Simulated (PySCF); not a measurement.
**[CF3]− (SMILES F[C-](F)F): r2SCAN/STO-3G**

Aim: the vertical singlet–triplet gap of [CF3]− at r2SCAN/STO-3G, from 2 runs. Input form: a Python script.

Program for the calculation: PySCF 2.14.0.

## 1. The structure to begin with

[CF3]−: 4 atoms, total charge -1, spin state singlet. As SMILES, `F[C-](F)F`. Geometry: relaxed at PBE0-D4/def2-TZVPD.

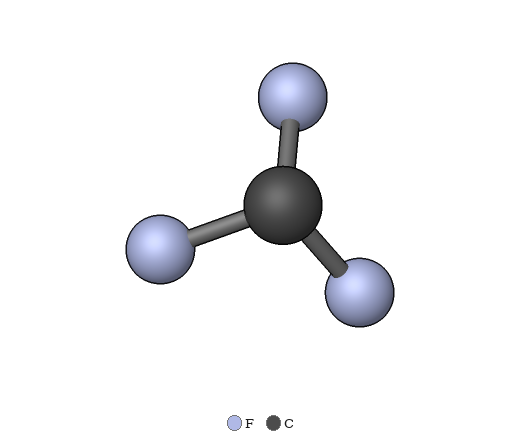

The structure, seen from a chosen angle (fluorine light blue, carbon dark grey).

## 2. The energy at r2SCAN/STO-3G

run.py

```python
from pyscf import gto, dft

molecule = gto.M(
    atom=[
    ('F', (-1.222100, 0.038800, 0.331900)),
    ('C', (-0.066700, -0.100500, -0.481500)),
    ('F', (0.670200, -1.034400, 0.293700)),
    ('F', (0.618700, 1.096100, -0.144200)),
],
    charge=-1,
    basis='sto-3g',
    verbose=4,
    max_memory=1860,
)

mf = dft.RKS(molecule)
mf.xc = 'r2scan'
mf.grids.level = 5
mf.conv_tol = 1e-10
mf.kernel()
if not mf.converged:
    mf = mf.newton().run(mf.mo_coeff, mf.mo_occ)

etot = mf.e_tot
print('E = %.10f Eh' % etot)
```

Run with:

```console
$ OMP_NUM_THREADS=1 python run.py
```

The log of the run:

```text
PySCF version 2.14.0

[INPUT] num. atoms = 4
[INPUT] num. electrons = 34
[INPUT] charge = -1
[INPUT] spin (= nelec alpha-beta = 2S) = 0
[INPUT] symmetry False subgroup None
[INPUT] Mole.unit = angstrom
[INPUT] Symbol           X                Y                Z      unit          X                Y                Z       unit  Magmom
[INPUT]  1 F     -1.222100000000   0.038800000000   0.331900000000 AA   -2.309434296831   0.073321373633   0.627200100743 Bohr   0.0
[INPUT]  2 C     -0.066700000000  -0.100500000000  -0.481500000000 AA   -0.126044732508  -0.189917475519  -0.909903128978 Bohr   0.0
[INPUT]  3 F      0.670200000000  -1.034400000000   0.293700000000 AA    1.266494448684  -1.954732703250   0.555012562785 Bohr   0.0
[INPUT]  4 F      0.618700000000   1.096100000000  -0.144200000000 AA    1.169173553268   2.071328805136  -0.272498507162 Bohr   0.0

nuclear repulsion = 119.483227654824
number of shells = 12
number of NR pGTOs = 60
number of NR cGTOs = 20
basis = sto-3g
ecp = {}

******** <class 'pyscf.dft.rks.RKS'> ********
method = RKS
initial guess = minao
damping factor = 0
level_shift factor = 0
DIIS = <class 'pyscf.scf.diis.CDIIS'>
diis_start_cycle = 1
diis_space = 8
diis_damp = 0
SCF conv_tol = 1e-10
SCF conv_tol_grad = None
SCF max_cycles = 50
direct_scf = True
direct_scf_tol = 1e-13
XC library pyscf.dft.libxc version 7.0.0
    S. Lehtola, C. Steigemann, M. J.T. Oliveira, and M. A.L. Marques.,  SoftwareX 7, 1–5 (2018)
XC functionals = r2scan
    J. W. Furness, A. D. Kaplan, J. Ning, J. P. Perdew, and J. Sun.,  J. Phys. Chem. Lett. 11, 8208-8215 (2020)
    J. W. Furness, A. D. Kaplan, J. Ning, J. P. Perdew, and J. Sun.,  J. Phys. Chem. Lett. 11, 9248-9248 (2020)
    J. W. Furness, A. D. Kaplan, J. Ning, J. P. Perdew, and J. Sun.,  J. Phys. Chem. Lett. 11, 8208-8215 (2020)
    J. W. Furness, A. D. Kaplan, J. Ning, J. P. Perdew, and J. Sun.,  J. Phys. Chem. Lett. 11, 9248-9248 (2020)
radial grids:
    Treutler-Ahlrichs [JCP 102, 346 (1995); DOI:10.1063/1.469408] (M4) radial grids

becke partition: Becke, JCP 88, 2547 (1988); DOI:10.1063/1.454033
pruning grids: <function nwchem_prune>
grids dens level: 5
symmetrized grids: False
atomic radii adjust function: <function treutler_atomic_radii_adjust>
small_rho_cutoff = 0
Set gradient conv threshold to 1e-05
Initial guess from minao.
tot grids = 174616
init E= -332.877342033867
  HOMO = -0.218185410164958  LUMO = 0.155176718408883  gap/eV = 10.15970
cycle= 1 E= -332.443567547409  delta_E= 0.434  |g|= 0.462  |ddm|= 2.58
  HOMO = 0.32153778520907  LUMO = 0.631625735697916  gap/eV = 8.43792
cycle= 2 E= -332.410047190919  delta_E= 0.0335  |g|= 0.583  |ddm|= 1.23
  HOMO = 0.346566922220464  LUMO = 0.686468904815438  gap/eV = 9.24920
cycle= 3 E= -332.515994787308  delta_E= -0.106  |g|= 0.00425  |ddm|= 0.686
  HOMO = 0.344152418990532  LUMO = 0.684142863294809  gap/eV = 9.25161
cycle= 4 E= -332.516001106912  delta_E= -6.32e-06  |g|= 0.000278  |ddm|= 0.0069
  HOMO = 0.344183641177918  LUMO = 0.68421203392561  gap/eV = 9.25264
cycle= 5 E= -332.516001132148  delta_E= -2.52e-08  |g|= 9.14e-05  |ddm|= 0.000564
  HOMO = 0.344183314177293  LUMO = 0.684216716650623  gap/eV = 9.25278
cycle= 6 E= -332.516001135437  delta_E= -3.29e-09  |g|= 2.32e-05  |ddm|= 0.000205
  HOMO = 0.344182933994127  LUMO = 0.684214863708263  gap/eV = 9.25274
cycle= 7 E= -332.516001135665  delta_E= -2.28e-10  |g|= 1.44e-07  |ddm|= 4.17e-05
  HOMO = 0.34418292229343  LUMO = 0.684214869072654  gap/eV = 9.25274
cycle= 8 E= -332.516001135665  delta_E= 2.84e-13  |g|= 1.04e-08  |ddm|= 2.72e-07
  HOMO = 0.344182922218199  LUMO = 0.684214869491141  gap/eV = 9.25274
Extra cycle  E= -332.516001135665  delta_E= -4.55e-13  |g|= 8.02e-09  |ddm|= 4.84e-08
converged SCF energy = -332.516001135665
E = -332.5160011357 Eh
```

Run time: 3.6 s. Hardware: 1 thread of Intel Xeon Platinum 8488C (Sapphire Rapids), shared host; peak memory 0.21 GiB.

## 3. The triplet, same level

calc.py

```python
from pyscf import gto, dft

mol = gto.M(
    atom='''
F     -2.309434     0.073321     0.627200
C     -0.126045    -0.189917    -0.909903
F      1.266494    -1.954733     0.555013
F      1.169174     2.071329    -0.272499
''',
    spin=2,
    basis='sto-3g',
    charge=-1,
    verbose=3,
    max_memory=1860,
    unit='bohr',
)

myscf = dft.UKS(mol)
myscf.xc = 'r2scan'
myscf.conv_tol = 1e-10
myscf.grids.level = 5
myscf.kernel()
if not myscf.converged:
    myscf = myscf.newton().run(myscf.mo_coeff, myscf.mo_occ)

energy = myscf.e_tot
print('E(%s) = %.9f' % ('R2SCAN', energy))
```

Run with:

```console
$ OMP_NUM_THREADS=1 python calc.py
```

The log of the run:

```text
WARN: HOMO 0.155176658250366 >= LUMO -0.218185377712705

WARN: HOMO 0.605413356785868 >= LUMO 0.390803115740124

WARN: HOMO 0.645901968265854 >= LUMO 0.413936051274711

WARN: HOMO 0.646990781454529 >= LUMO 0.411996250833773

WARN: HOMO 0.644999513528572 >= LUMO 0.410049647995998

WARN: HOMO 0.644406483985391 >= LUMO 0.409621921348556

WARN: HOMO 0.644515700629377 >= LUMO 0.409634242171956

WARN: HOMO 0.644504772039378 >= LUMO 0.40967652489981

WARN: HOMO 0.644501031874069 >= LUMO 0.409678293573701

WARN: HOMO 0.644500470287528 >= LUMO 0.40967829870286

WARN: HOMO 0.644500606268438 >= LUMO 0.409678349622309

converged SCF energy = -332.227973656625  <S^2> = 2.0023228  2S+1 = 3.0015481
E(R2SCAN) = -332.227973657
```

Wall time 7.2 s (1 thread of Intel Xeon Platinum 8488C (Sapphire Rapids), shared host); peak memory 0.22 GiB.

## 4. Summary of results

Level: r2SCAN/STO-3G.

| quantity | value |
| --- | --- |
| singlet: total energy | -332.51600 Eh |
| singlet: HOMO energy | 9.37 eV |
| singlet: LUMO energy | 18.62 eV |
| singlet: HOMO–LUMO gap | 9.25 eV |
| triplet: total energy | -332.22797 Eh |
| triplet: HOMO energy (highest over α and β) | 17.54 eV |
| triplet: ⟨S²⟩ | 2.002 |
| vertical energy of the triplet above the singlet | 7.838 eV |

**Reading.** The triplet holds its last electron at positive energy: it is probably unbound, and the gap below is then set by the finite basis. At this shape the triplet lies 7.84 eV (181 kcal/mol) above the singlet. For an anion a state so high probably lies above electron detachment. The HOMO of this anion lies above zero, so its frontier levels hang on the basis. The HOMO (singlet) lies at positive energy, 9.37 eV, as semi-local functionals often give for anions: either the electron is unbound or self-interaction and a compact basis push the level up; values depend on the basis. The HOMO (triplet) lies at positive energy, 17.54 eV, as semi-local functionals often give for anions: either the electron is unbound or self-interaction and a compact basis push the level up; values depend on the basis.
